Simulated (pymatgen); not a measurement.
# SrNi₅As₃: X-ray powder diffraction

SrNi₅As₃ in the orthorhombic space group Cmcm, a = 3.734 Å, b = 12.140 Å and c = 11.847 Å (computed by DFT). This is a computed pattern, not a measured one: kinematic X-ray intensities for Cu Kα₁ radiation (1.5406 Å) from 10° to 50°, with B factors of 0.8 to 0.9 Å² and neutral spherical atoms. Lines under 1 % of the strongest are left out.

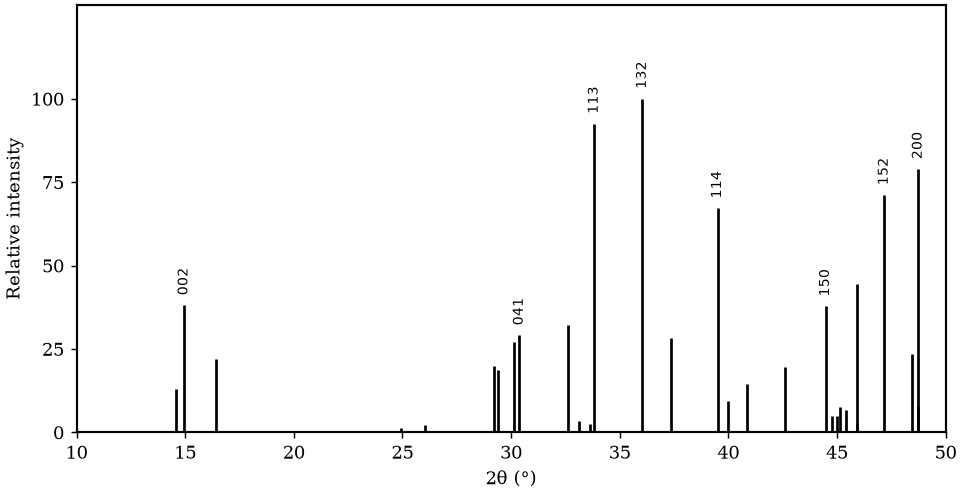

The highest line, (132), stands at 2θ = 36.04° (d = 2.490 Å). The next strongest, (113) at 33.83°, reaches 93 % of it. h + k is even for every line, because the cell is C-centred. The first line, (020) at 14.58°, comes from the widest-spaced planes that reflect noticeably, 6.070 Å apart.

The nine strongest lines:

| 2θ (°) | d (Å) | hkl | planes | relative intensity |
| --- | --- | --- | --- | --- |
| 14.94 | 5.923 | 002 | 2 | 38 |
| 32.60 | 2.744 | 130 | 4 | 32 |
| 33.83 | 2.648 | 113 | 8 | 93 |
| 36.04 | 2.490 | 132 | 8 | 100 |
| 39.51 | 2.279 | 114 | 8 | 67 |
| 44.47 | 2.035 | 150 | 4 | 38 |
| 45.94 | 1.974 | 115 | 8 | 44 |
| 47.18 | 1.925 | 152 | 8 | 71 |
| 48.74 | 1.867 | 200 | 2 | 79 |

The run (pymatgen, X-ray powder pattern, SrNi5As3) took 1.3 s on 1 thread of Arm Neoverse V2, shared host.
